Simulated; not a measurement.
# GdLuN2: a trial structure relaxed

Where does this trial cell of GdLuN2 go when cell and atoms are let free?

Program: an electronic-structure code. Level of theory: DFT PBE, scalar-relativistic, plane waves, PAW. These are calculated values, not measurements.

### 1 The structure to begin with

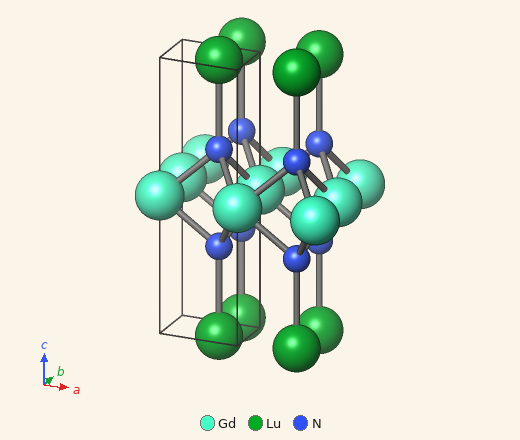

The starting structure, seen slightly off an axis (gadolinium teal, lutetium green, nitrogen blue). 2×2×1 cells are drawn. Atoms on the faces are drawn again on the opposite ones.

Coordinates:

```cif
data_structure
_symmetry_space_group_name_H-M 'P-6m2'
_symmetry_Int_Tables_number 187
_cell_length_a 3.0786
_cell_length_b 3.0786
_cell_length_c 8.1990
_cell_angle_alpha 90.000
_cell_angle_beta 90.000
_cell_angle_gamma 120.000
_cell_volume 67.30
loop_
_atom_site_label
_atom_site_type_symbol
_atom_site_symmetry_multiplicity
_atom_site_Wyckoff_symbol
_atom_site_fract_x
_atom_site_fract_y
_atom_site_fract_z
_atom_site_occupancy
Gd1 Gd 1 b 0.00000 0.00000 0.50000 1
Lu1 Lu 1 e 0.66667 0.33333 0.00000 1
N1 N 2 i 0.66667 0.33333 0.67589 1
```

A structure generator made this guess: species swapped into a database cell of TaInS2 (P-6m2, No. 187), with Gd on the Ta sites, Lu on the In sites and N on the S sites. The dimensions are guesses.

### 2 The guess as it stands, on a coarse mesh

File input.yaml:

```yaml
crystal:
  lattice:
    - [3.07864909, 0.0, 0.0]
    - [-1.53932454, 2.66618832, 0.0]
    - [0.0, 0.0, 8.19896419]
  atoms:
    - { symbol: Gd, position: [0.0, 0.0, 0.5], spin: 7.0 }
    - { symbol: Lu, position: [0.66666667, 0.33333333, 0.0] }
    - { symbol: "N", position: [0.66666667, 0.33333333, 0.67589176] }
    - { symbol: "N", position: [0.66666667, 0.33333333, 0.32410824] }
basis:
  ecutwfc: 420
kpoints:
  mp_grid: { grid: [6, 6, 2] }
hamiltonian:
  xc: pbe
scf:
  occupations: { method: gaussian, width: 0.1 }
  lower_state_search: "off"
output:
  forces: true
  stress: true
  eigenvalues: true
  populations: true
magnetization:
  spin_polarized: true
```

Command:

```sh
dft run input.yaml --threads 1 --pin off --max-ram 2560MiB --backend cpu --events-out ev --progress --plain --runs-dir out
```

The program printed, cut to the lines that bear on the results:

```text
Warning: RAYON_NUM_THREADS=1 ignored (pool sized by the plan → 1); use --threads N
Gd: projections on atomic orbitals take those of the free atom [Kr 4d10] 4f7 5s2 5p6 5d1 6s2, of charge +0.00 (hamiltonian.pseudopotentials.projection_atoms); the dataset's partial waves leave at most 2.5e-4 of an orbital's norm unspanned inside its sphere
Lu: projections on atomic orbitals take those of the free atom [Kr 4d10] 4f14 5s2 5p6 5d1 6s2, of charge +0.00 (hamiltonian.pseudopotentials.projection_atoms); the dataset's partial waves leave at most 5.1e-5 of an orbital's norm unspanned inside its sphere
[...]
Pseudopotentials: kind: paw
Pseudopotential: Gd, paw, valence charge 18, recommended cutoff 420 eV (normal), Gd.paw
[...]
Fermi energy:    12.762636 eV
[...]
--- Forces (eV/Å), atoms counted from 1 ---
  atom   1  Gd    -0.00000000     0.00000000     0.00000000
  atom   2  Lu    -0.00000000     0.00000000     0.00000000
  atom   3  N     -0.00000000     0.00000000     1.47185888
  atom   4  N      0.00000000     0.00000000    -1.47185888
[...]
--- Stress (GPa, compression-positive) ---
       28.240721      -0.000000       0.000000
       -0.000000      28.240721       0.000000
        0.000000       0.000000     -25.775946
  P = ⅓ Tr σ = 10.2352 GPa (102.352 kbar)
--- Band table (eV; the first three rows and the last of 28) ---
[...]
--- Löwdin populations: 4 sites ---
  site symbol       q [e]    m [muB]
     0     Gd     17.5337     6.8617
     1     Lu     24.5902     0.0181
     2      N      5.3983    -0.8768
     3      N      5.3983    -0.8768
  spilling = 0.001498 (of n_electrons = 53.000000)
```

It took 15 s on 1 thread of Arm Neoverse V2, shared host; peak memory 0.36 GiB.

Site by site:

| atom | moment in the atom's sphere (μB) | Löwdin electrons |
| --- | --- | --- |
| Gd1 | 6.57 | 17.53 |
| Lu2 | -0.01 | 24.59 |
| N3 | -0.74 | 5.40 |
| N4 | -0.74 | 5.40 |

From the probe: pressure 10.2 GPa, largest force 1.47 eV/Å, gap on this mesh none (metal). A guess like this is first relaxed loosely on the coarse mesh.

(Continued in part 2 of 4.)
